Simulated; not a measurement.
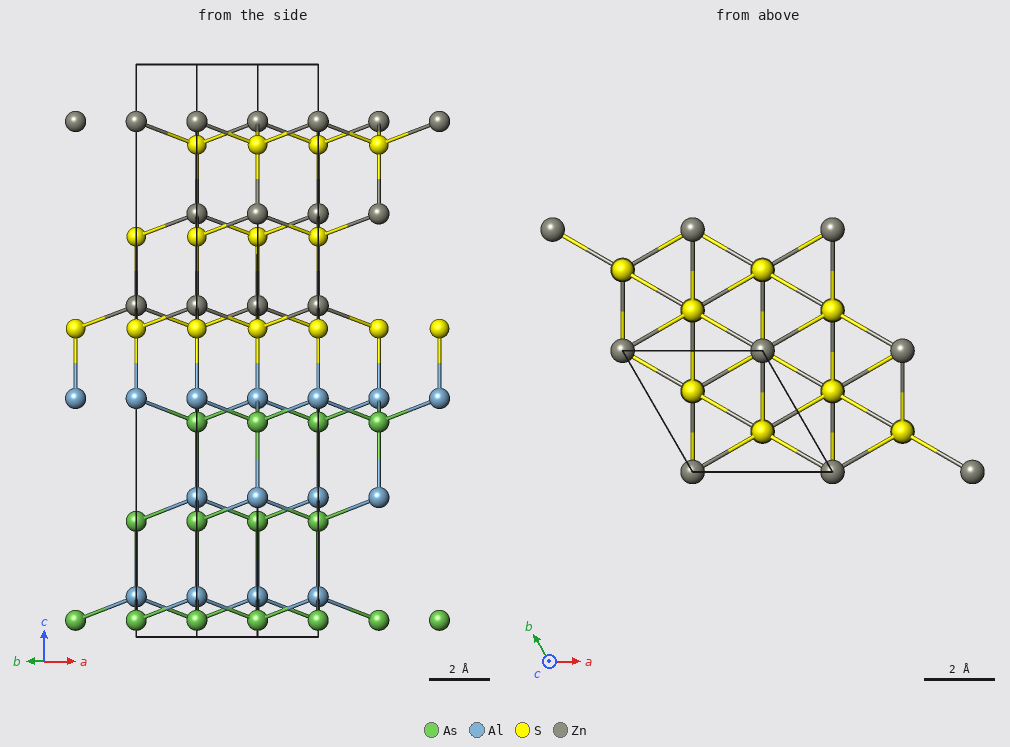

A ball-and-stick picture of a periodic stack of two materials, seen from the side and from above; the box is the simulation cell in a reduced setting, and 2×2 cells are drawn in the plane (a layer on the cell's face shows at both ends).

> Give the two components and their Miller indices.

AlAs (1 1 1) (F-43m, 6 atoms) and ZnS (1 1 1) (F-43m, 6 atoms).

> Give the in-plane cell and the period of the stack.

The in-plane vectors are 4.05 and 4.05 Å long, those of AlAs, to which ZnS is strained; the stack repeats after 19.1 Å.

The atoms and the stacking vector were relaxed with DFT PBE, scalar-relativistic, plane waves, PAW, the in-plane cell held. The two parents, named as they started, are listed structures, not always the stable forms, and thin layers can change their stacking on relaxation.

Timing: the PBE cell relaxation behind this (12 atoms in its input) took 10 min of wall time on one thread of Intel Xeon at 2.5 GHz (Skylake/Cascade Lake), with a peak memory of 0.98 GiB. The host was shared, so the time is rough. The program was a development build.
